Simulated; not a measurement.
## How many bands does the GW gap of ZrO2 (P2_1/c) need?

Wanted: a G0W0 gap for ZrO2 (P2_1/c) that is converged in bands and cutoff, or an estimate of the limit.

Main program and level: unnamed code; G0W0 on r2SCAN, plane waves, PAW.

## 1. Starting point

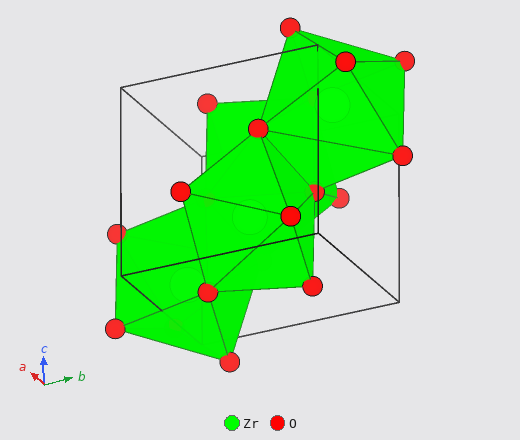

Start, viewed from a free direction; zirconium green, oxygen red. Some periodic images of atoms are drawn too.

The cell and positions come from the Crystallography Open Database and are kept as given unless a step says otherwise. The default PAW set here is soft_2. Its files were made with PBE.

## 2. 126 empty bands, screening to 54 eV

Now the one-shot GW correction: screening in the RPA, then the self-energy of the levels asked for.

The input, input.yaml:

```yaml
crystal:
  lattice:
    - [5.1487, 0.0, 0.0]
    - [0.0, 5.2023, 0.0]
    - [-0.8477618041, 0.0, 5.2551587544]
  atoms:
    - { symbol: Zr, position: [0.2762, 0.0397, 0.209] }
    - { symbol: Zr, position: [0.7238, 0.5397, 0.291] }
    - { symbol: Zr, position: [0.7238, 0.9603, 0.791] }
    - { symbol: Zr, position: [0.2762, 0.4603, 0.709] }
    - { symbol: O, position: [0.449, 0.7559, 0.4792] }
    - { symbol: O, position: [0.551, 0.2559, 0.0208] }
    - { symbol: O, position: [0.551, 0.2441, 0.5208] }
    - { symbol: O, position: [0.449, 0.7441, 0.9792] }
    - { symbol: O, position: [0.0694, 0.3315, 0.3463] }
    - { symbol: O, position: [0.9306, 0.8315, 0.1537] }
    - { symbol: O, position: [0.9306, 0.6685, 0.6537] }
    - { symbol: O, position: [0.0694, 0.1685, 0.8463] }
kpoints:
  mp_grid: { grid: [4, 4, 4] }
hamiltonian:
  xc: r2scan
scf:
  occupations: { method: fixed }
gw:
  n_empty_bands: 126
  ecut_chi: 54
  qp_bands: [v4, c4]
  qp_kpoints: band_edges
  screening: { model: contour_deformation }
```

Launch:

```bash
dft run input.yaml --threads 3 --pin off --max-ram 92160MiB --backend cuda --events-out ev --progress --plain --runs-dir out --devices 1 --max-vram 13GiB
```

Numbers of over 12 decimals in the logs are rounded to 6 here.

Log:

```text
GPUs: using 1 of 1 available (devices: 1).
Engine: dft, x86_64-unknown-linux-gnu
Pseudopotentials: kind: paw
Pseudopotential: Zr, paw, valence charge 12, recommended cutoff 500 eV (meta_gga), Zr.paw
Pseudopotential: O, paw, valence charge 6, recommended cutoff 500 eV (meta_gga), O.paw
Functional definition: r2SCAN
  parameter k0 = 0.174
  parameter k1 = 0.065
  parameter a1 = 4.9479
  exchange = r2scan_x(k0 = k0, k1 = k1, a1 = a1)
  correlation = r2scan_c
device memory: the entry about to start is reckoned to put 3.2 GiB on a device that reports 49.3 GiB free (of which the cap on the GPU budget leaves the run 13.0 GiB)
GPU FFT provider: cuFFT
GPU libraries: cuBLAS 13.8.2, cuFFT 12.4.0, cuSOLVER 12.3.4
Crystal: 12 atoms, lattice volume = 140.760 Å³
Basis set: ecut = 500 eV, 3617 PW (Γ), exchange–correlation on 160×160×160 points (64 copies of the dense FFT grid, shifted against one another)
Bands: 60, of which v1, the nominal top of the filled ones, is band 48 counted from 1 (47 counted from 0)
Symmetry: 4 space group operations
Space group: P21/c (ITA 14), of the structure as read, at distance tolerance 5.2e-5 Å
k-points: 30 of 64
Non-local potential: Zr, projectors of the file, l = 0: 3, l = 1: 2, l = 2: 2, l = 3: 2
Non-local potential: O, projectors of the file, l = 0: 2, l = 1: 2, l = 2: 1
PAW form: soft (Blöchl's): semilocal exchange-correlation on the pseudo side does not see the compensation charge
PAW frozen core: Zr, regenerated for the run's functional (the file was generated under x = pbe(κ = 0.804, μ = 0.219515), c = pbe(β = 0.066725))
PAW frozen core: O, regenerated for the run's functional (the file was generated under x = pbe(κ = 0.804, μ = 0.219515), c = pbe(β = 0.066725))
PAW one-centre angular grid: Zr, 590 points (default); XC on 160 Gauss nodes
PAW one-centre angular grid: O, 302 points (default); XC on 160 Gauss nodes
Initial density: superposition of atomic densities (neutral atoms: chi_scale 0, normalization atom), corrected by the library's trained network
Initial wavefunctions: pseudopotential atomic-orbital guess
GPU buffer pool allocated for 64000 grid points (all kernels)
GPU transforms: local potential and band sums: pruned to the plane-wave sphere, on 40×40×40
Functional: x = r2scan, c = r2scan; τ floored in thin density (d = 2e-4 eV/Å³)
SCF iter   1: F=—  HF=-21352.672826 eV  |F-HF|=—  |Δ(HF+E_count)|=         —  Δρ=1.41e-2  dr2=3.38e-1  dr2_τ=7.39e-1  ethr=1.77e-3  ⟨swp⟩=4.8  Hψ=5856  notcnv=0  defer=295
preconditioner: auto → Resta (q_TF=auto, 2.560 Å⁻¹)  ε∞=3.7  [insulator: Δε(μ)=4.483 eV  Ē_g=17.820 eV  n_scr=34 (ndim 8)  ℏωp=29.4 eV  f_vac=0.028  ε∞_Penn≈3.7]
SCF iter   2: F=—  HF=-21352.901172 eV  |F-HF|=—  |Δ(HF+E_count)|=   2.28e-1  Δρ=6.56e-3  dr2=2.60e-2  dr2_τ=1.30e-2  ethr=3.52e-4  ⟨swp⟩=2.0  Hψ=3083  notcnv=0  defer=288
SCF iter   3: F=—  HF=-21352.900535 eV  |F-HF|=—  |Δ(HF+E_count)|=   6.37e-4  Δρ=2.76e-3  dr2=5.60e-3  dr2_τ=7.53e-4  ethr=2.71e-5  ⟨swp⟩=2.9  Hψ=3118  notcnv=0  defer=300
SCF iter   4: F=—  HF=-21352.900673 eV  |F-HF|=—  |Δ(HF+E_count)|=   1.38e-4  Δρ=5.24e-4  dr2=2.40e-4  dr2_τ=5.04e-5  ethr=5.84e-6  ⟨swp⟩=2.1  Hψ=2971  notcnv=0  defer=300
SCF iter   5: F=—  HF=-21352.900708 eV  |F-HF|=—  |Δ(HF+E_count)|=   3.50e-5  Δρ=2.16e-4  dr2=5.47e-5  dr2_τ=1.01e-5  ethr=2.50e-7  ⟨swp⟩=2.0  Hψ=2597  notcnv=0  defer=293
SCF iter   6: F=—  HF=-21352.900709 eV  |F-HF|=—  |Δ(HF+E_count)|=   1.68e-6  Δρ=4.96e-5  dr2=3.43e-6  dr2_τ=2.76e-7  ethr=5.70e-8  ⟨swp⟩=2.0  Hψ=2341  notcnv=0  defer=182
SCF iter   7: F=—  HF=-21352.900710 eV  |F-HF|=—  |Δ(HF+E_count)|=   7.52e-7  Δρ=2.38e-5  dr2=8.29e-7  dr2_τ=5.18e-8  ethr=3.57e-9  ⟨swp⟩=2.2  Hψ=3018  notcnv=0  defer=182
SCF iter   8: F=-21352.900710 eV  HF=-21352.900710 eV  |F-HF|=1.90e-9  |Δ(HF+E_count)|=   1.27e-7  Δρ=2.76e-6  dr2=9.82e-9  dr2_τ=1.18e-9  ethr=1.04e-10  ⟨swp⟩=9.4  Hψ=6927  notcnv=0
SCF 1 converged in 8 iterations: F = -21352.900710 eV  dr2 = 9.82e-9
  greatest PAW one-centre occupation: 0.991 electrons in one spin orbital (limit 2), on the Zr atom at site 3 (counted from 0), in its partial waves of l = 1
device memory: the entry about to start is reckoned to put 3.8 GiB (of the 3.9 GiB reckoned in all, the device holds 0.1 GiB already) on a device that reports 45.5 GiB free (of which the cap on the GPU budget leaves the run 12.9 GiB)
NSCF: frozen V_eff on 30 k-points
the band table was solved once the SCF had ended and its energy, with any forces and stress, was formed, with the checks that follow a solve (6579 applications of the Hamiltonian). They found nothing against the state; the energy, forces and stress were not computed again (output.eigenvalues in the input reference)
device memory: the entry about to start is reckoned to put 2.8 GiB on a device that reports 45.4 GiB free (of which the cap on the GPU budget leaves the run 13.0 GiB)
NSCF: frozen V_eff on 30 k-points
G₀W₀ screening: q 1/30
[... further progress lines ...]
device memory: the entry about to start is reckoned to put 0.8 GiB on a device that reports 49.0 GiB free (of which the cap on the GPU budget leaves the run 13.0 GiB)
NSCF: frozen V_eff on 1 k-points
device memory: the entry about to start is reckoned to put 0.8 GiB on a device that reports 49.0 GiB free (of which the cap on the GPU budget leaves the run 13.0 GiB)
NSCF: frozen V_eff on 1 k-points
SCF converged after 8 iterations
Free energy (F): -21352.900710 eV
Harris-Foulkes:  -21352.900710 eV  (|F-HF|=1.90e-9)
Internal energy: -21352.900710 eV  (E = F + TS)
E sigma→0 (E₀):  -21352.900710 eV
Fermi energy:    10.196350 eV
--- Per-component energies (eV) ---
  E_band       = -442.641483
  E_kinetic    = 2757.079720
  E_local      = -5078.376592  (includes V_loc(G=0)·N_el)
  E_nonlocal   = 678.203578
  E_hartree    = 1706.449183
  E_xc         = -1221.653738
  E_vxc        = -1704.960847  (∫ρ·V_xc dr)
  E_paw        = -13158.506274  (= ΣΔE_a)
  E_vpaw       = -611.467249  (= ΣTr[D̂ρ^β])
  E_aug_tail   = 0.008199  (compensation charges beyond the density's cutoff)
  E_vtau       = 103.967866  (kinetic-family band-sum trace: ∫τ·v_τ [+ j·A + Jᵃ·Aᵃ] dr)
  E_ewald      = -7035.190292
  E_core_change = -0.914494  (= ΣΔE_core)
  E_smearing   = -0.000000  (= −TS)
  E_closure    = -0.000000  (closes the sum)
  Σ components = -21352.900710   (vs F -21352.900710, Δ=0.00e0)
--- Band table (eV; the first three rows and the last of 30) ---
  k-point 0: bands = [... 44 lower, 9.5841, 9.6806, 9.9702, 10.1964, 14.7237, 15.0982, 15.3453, 15.6362, ... 8 higher]
  k-point 1: bands = [... 44 lower, 9.5595, 9.6099, 9.7998, 9.9595, 14.7839, 15.1073, 15.1230, 15.5481, ... 8 higher]
  k-point 2: bands = [... 44 lower, 9.4151, 9.4151, 9.7296, 9.7296, 14.9362, 14.9362, 15.2580, 15.2580, ... 8 higher]
  k-point 29: bands = [... 44 lower, 9.1780, 9.1780, 9.4928, 9.4928, 14.7822, 14.7822, 15.3296, 15.3296, ... 8 higher]
--- G₀W₀: contour deformation, 5 samples at zero and on the imaginary axis and 1 off it, 64 q-points, 126 empty bands' worth ---
  eigenvalues of the whole cell's RPA ε∞ on this k-mesh (on a slab, of 1 + 4πα/V) = 4.3817, 4.7432, 4.7600; static W/v taken at q = 0 is 0.216107
  gw.qp_kpoints: band_edges: 25 of 30 stored k-points solved, in 1 pass; an edge of the gap read off the rows below is read off those points alone
    valence top: of the k-points left out ik 7 came nearest to being solved in a further pass, in band 47 (counted from 1, as in the quasiparticle table): it holds the edge there only if its correction is more favourable than any solved in that band by at least 0.481 eV; those differ by 0.110 eV
    conduction bottom: of the k-points left out ik 28 came nearest to being solved in a further pass, in band 49 (counted from 1, as in the quasiparticle table): it holds the edge there only if its correction is more favourable than any solved in that band by at least 0.464 eV; those differ by 0.164 eV
    ik  band        ε_KS         Σx   Σc(E_QP)       V_xc       Z   E_QP_lin       E_QP  E_QP is
     0    45      9.5841   -25.7276     4.7248   -21.1010  0.7756     9.6822     9.6824  root
     0    46      9.6806   -26.2839     4.7545   -21.6517  0.7805     9.8028     9.8030  root
     0    47      9.9702   -26.4393     4.7879   -21.7924  0.7801    10.1110    10.1113  root
     0    48     10.1964   -25.7899     4.8172   -21.0587  0.7718    10.2823    10.2824  root
     0    49     14.7237   -10.1510    -4.5643   -15.9700  0.8205    15.9938    15.9784  root
     0    50     15.0982   -10.9634    -4.8655   -17.2618  0.8129    16.5537    16.5311  root
     0    51     15.3453   -11.2256    -4.5696   -17.1955  0.8107    16.7670    16.7455  root
     0    52     15.6362   -11.2288    -4.9441   -17.6393  0.8046    17.1290    17.1025  root
     1    45      9.5595   -25.7676     4.8198   -20.9621  0.7744     9.5738     9.5738  root
     1    46      9.6099   -26.2653     4.7764   -21.6021  0.7800     9.7229     9.7230  root
     1    47      9.7998   -26.2043     4.7924   -21.5183  0.7781     9.9061     9.9063  root
     1    48      9.9595   -25.5101     4.7806   -20.7848  0.7718    10.0148    10.0148  root
     1    49     14.7839   -10.6236    -4.5127   -16.4447  0.8178    16.1093    16.0923  root
     1    50     15.1073   -11.3370    -4.5078   -17.2492  0.8112    16.5326    16.5117  root
     1    51     15.1230   -11.0872    -4.8369   -17.3618  0.8120    16.5835    16.5606  root
     1    52     15.5481   -11.3727    -4.9284   -17.7869  0.8053    17.0606    17.0339  root
     2    45      9.4151   -26.4064     4.8391   -21.6589  0.7802     9.5066     9.5067  root
     2    46      9.4151   -26.4064     4.8391   -21.6589  0.7802     9.5066     9.5067  root
     2    47      9.7296   -25.6845     4.7921   -20.9364  0.7739     9.7736     9.7737  root
     2    48      9.7296   -25.6845     4.7921   -20.9364  0.7739     9.7736     9.7737  root
     2    49     14.9362   -11.3325    -4.4389   -17.1571  0.8127    16.3416    16.3218  root
     2    50     14.9362   -11.3325    -4.4389   -17.1571  0.8127    16.3416    16.3218  root
     2    51     15.2580   -11.1786    -4.8464   -17.4757  0.8099    16.7324    16.7086  root
     2    52     15.2580   -11.1786    -4.8464   -17.4757  0.8099    16.7324    16.7086  root
[...]
29    45      9.1780   -25.6434     4.7291   -20.9429  0.7767     9.2067     9.2067  root
    29    46      9.1780   -25.6434     4.7291   -20.9429  0.7767     9.2067     9.2067  root
    29    47      9.4928   -25.8936     4.8071   -21.1293  0.7755     9.5356     9.5356  root
    29    48      9.4928   -25.8936     4.8071   -21.1293  0.7755     9.5356     9.5356  root
    29    49     14.7822   -10.9676    -4.4159   -16.7138  0.8152    16.1300    16.1124  root
    29    50     14.7822   -10.9676    -4.4159   -16.7138  0.8152    16.1300    16.1124  root
    29    51     15.3296   -10.9300    -4.6677   -16.9872  0.8133    16.7398    16.7191  root
    29    52     15.3296   -10.9300    -4.6677   -16.9872  0.8133    16.7398    16.7191  root
```

Run time: 55 s. Hardware: 1 × NVIDIA H100 80GB HBM3 (shared by 6 runs) with 3 threads of AMD EPYC 7R13 (Zen 3), shared host; peak memory 1.7 GiB; 69 s of CPU time.

Numbers from this step:

* bands summed: 174
* RPA ε∞ on this mesh (eigenvalues): 4.382, 4.743, 4.760
* plane waves in the screening matrix: 119
* q-points in the mesh: 64
* G0W0 gap on the mesh: 5.390 eV
* k of the valence top: 0, 0, 0
* k of the conduction bottom: -0.5, 0, 0
* starting gap on the mesh: 4.165 eV
* Z at the valence top: 0.7718
* Z at the conduction bottom: 0.8189
* least direct G0W0 gap on the computed points: 5.473 eV

The gap on the mesh goes from 4.17 eV to 5.39 eV, a correction of +1.22 eV. Between the two edge states, bare exchange in place of the xc potential would open the gap by 10.40 eV, and correlation takes back 9.17 eV.

## 3. 358 empty bands, screening to 108 eV

Bands and screening cutoff are moved together, since each hides the error of the other.

input.yaml: that of step 2 with these lines changed.

```diff
@@ -25,4 +25,4 @@
 gw:
-  n_empty_bands: 126
-  ecut_chi: 54
+  n_empty_bands: 358
+  ecut_chi: 108
   qp_bands: [v4, c4]
```

Log:

```text
GPUs: using 1 of 1 available (devices: 1).
[...]
GPU FFT provider: cuFFT
GPU libraries: cuBLAS 13.8.2, cuFFT 12.4.0, cuSOLVER 12.3.4
Crystal: 12 atoms, lattice volume = 140.760 Å³
Basis set: ecut = 500 eV, 3617 PW (Γ), exchange–correlation on 160×160×160 points (64 copies of the dense FFT grid, shifted against one another)
Bands: 60, of which v1, the nominal top of the filled ones, is band 48 counted from 1 (47 counted from 0)
Symmetry: 4 space group operations
[...]
k-points: 30 of 64
[...]
GPU buffer pool allocated for 64000 grid points (all kernels)
[...]
SCF iter   1: F=—  HF=-21352.672826 eV  |F-HF|=—  |Δ(HF+E_count)|=         —  Δρ=1.41e-2  dr2=3.38e-1  dr2_τ=7.39e-1  ethr=1.77e-3  ⟨swp⟩=4.8  Hψ=5856  notcnv=0  defer=295
[...]
SCF iter   8: F=-21352.900710 eV  HF=-21352.900710 eV  |F-HF|=1.90e-9  |Δ(HF+E_count)|=   1.27e-7  Δρ=2.76e-6  dr2=9.82e-9  dr2_τ=1.18e-9  ethr=1.04e-10  ⟨swp⟩=9.4  Hψ=6927  notcnv=0
SCF 1 converged in 8 iterations: F = -21352.900710 eV  dr2 = 9.82e-9
[...]
NSCF: frozen V_eff on 30 k-points
[...]
G₀W₀ screening: q 1/30
[... further progress lines ...]
[...]
SCF converged after 8 iterations
Free energy (F): -21352.900710 eV
[...]
Internal energy: -21352.900710 eV  (E = F + TS)
E sigma→0 (E₀):  -21352.900710 eV
Fermi energy:    10.196350 eV
[...]
--- Band table (eV; the first three rows and the last of 30) ---
  k-point 0: bands = [... 44 lower, 9.5841, 9.6806, 9.9702, 10.1964, 14.7237, 15.0982, 15.3453, 15.6362, ... 8 higher]
  k-point 1: bands = [... 44 lower, 9.5595, 9.6099, 9.7998, 9.9595, 14.7839, 15.1073, 15.1230, 15.5481, ... 8 higher]
  k-point 2: bands = [... 44 lower, 9.4151, 9.4151, 9.7296, 9.7296, 14.9362, 14.9362, 15.2580, 15.2580, ... 8 higher]
  k-point 29: bands = [... 44 lower, 9.1780, 9.1780, 9.4928, 9.4928, 14.7822, 14.7822, 15.3296, 15.3296, ... 8 higher]
[...]
0    45      9.5841   -25.7276     4.4398   -21.1010  0.7683     9.3969     9.3973  root
     0    46      9.6806   -26.2839     4.4531   -21.6517  0.7735     9.5013     9.5016  root
     0    47      9.9702   -26.4393     4.4916   -21.7924  0.7729     9.8146     9.8149  root
     0    48     10.1964   -25.7899     4.5641   -21.0587  0.7632    10.0290    10.0293  root
     0    49     14.7237   -10.1510    -4.9421   -15.9700  0.8161    15.6079    15.6006  root
     0    50     15.0982   -10.9634    -5.2913   -17.2618  0.8080    16.1162    16.1054  root
     0    51     15.3453   -11.2256    -4.9680   -17.1955  0.8054    16.3578    16.3472  root
     0    52     15.6362   -11.2288    -5.3620   -17.6393  0.7992    16.6977    16.6847  root
[...]
29    49     14.7822   -10.9676    -4.8009   -16.7138  0.8102    15.7361    15.7275  root
    29    50     14.7822   -10.9676    -4.8009   -16.7138  0.8102    15.7361    15.7275  root
    29    51     15.3296   -10.9300    -5.0761   -16.9872  0.8082    16.3207    16.3107  root
    29    52     15.3296   -10.9300    -5.0761   -16.9872  0.8082    16.3207    16.3107  root
```

The job ended after 1.8 min (1 × NVIDIA H100 80GB HBM3 (shared by 6 runs) with 3 threads; peak memory 2.6 GiB; 3.1 min of CPU time).

Numbers from this step:

- bands summed: 406
- RPA ε∞ on this mesh (eigenvalues): 4.323, 4.685, 4.698
- plane waves in the screening matrix: 363
- q-points in the mesh: 64
- G0W0 gap on the mesh: 5.255 eV
- k of the valence top: 0, 0, 0
- k of the conduction bottom: -0.5, 0, 0
- starting gap on the mesh: 4.165 eV
- Z at the valence top: 0.7632
- Z at the conduction bottom: 0.8139
- least direct G0W0 gap on the computed points: 5.337 eV

Against the run with 4×4×4 mesh, 126 empty bands, screening to 54 eV, the gap moves by −0.13 eV.

## 4. 771 empty bands, screening to 180 eV

input.yaml: that of step 3 with these lines changed.

```diff
@@ -25,4 +25,4 @@
 gw:
-  n_empty_bands: 358
-  ecut_chi: 108
+  n_empty_bands: 771
+  ecut_chi: 180.0
   qp_bands: [v4, c4]
```

Log:

```text
GPUs: using 1 of 1 available (devices: 1).
[...]
GPU FFT provider: cuFFT
GPU libraries: cuBLAS 13.8.2, cuFFT 12.4.0, cuSOLVER 12.3.4
Crystal: 12 atoms, lattice volume = 140.760 Å³
Basis set: ecut = 500 eV, 3617 PW (Γ), exchange–correlation on 160×160×160 points (64 copies of the dense FFT grid, shifted against one another)
Bands: 60, of which v1, the nominal top of the filled ones, is band 48 counted from 1 (47 counted from 0)
[...]
0    52     15.6362   -11.2288    -5.5369   -17.6393  0.7975    16.5187    16.5098  root
[...]
29    49     14.7822   -10.9676    -4.9706   -16.7138  0.8086    15.5635    15.5577  root
    29    50     14.7822   -10.9676    -4.9706   -16.7138  0.8086    15.5635    15.5577  root
    29    51     15.3296   -10.9300    -5.2464   -16.9872  0.8067    16.1472    16.1404  root
    29    52     15.3296   -10.9300    -5.2464   -16.9872  0.8067    16.1472    16.1404  root
[key lines of the parts left out:]
SCF converged after 8 iterations
Free energy (F): -21352.900710 eV
Fermi energy:    10.196350 eV
```

The job ended after 2.9 min (1 × NVIDIA H100 80GB HBM3 (shared by 6 runs) with 3 threads; peak memory 5.2 GiB).

This step gave:

```
bands summed                                 : 819
RPA ε∞ on this mesh (eigenvalues)            : 4.300, 4.653, 4.675
plane waves in the screening matrix          : 771
G0W0 gap on the mesh                         : 5.343 eV
k of the valence top                         : 0, 0, 0
k of the conduction bottom                   : -0.5, 0, 0
starting gap on the mesh                     : 4.165 eV
least direct G0W0 gap on the computed points : 5.422 eV
```

Against the run with 4×4×4 mesh, 358 empty bands, screening to 108 eV, the gap moves by +0.09 eV.

(Part 1 of 2 ends here.)

[Paths, hosts, dates, memory and timing lines, banners, echoed tables and standing remarks are left out of the program output.]

[Logs are printed without paths, hosts, clocks, repeated set-up lines and the standing remarks that a program may print on its own settings, such as how far it seeks lower states.]

[Runs of the session that timed out or met a known fault of the program may be left out.]

[Cells called generated may have been cut or substituted from an entry of the Crystallography Open Database or the Materials Project.]

[Hosts, paths, dates, database ids (printed as entryN), source tags and the programs' standing remarks are cut or masked in the printed files.]
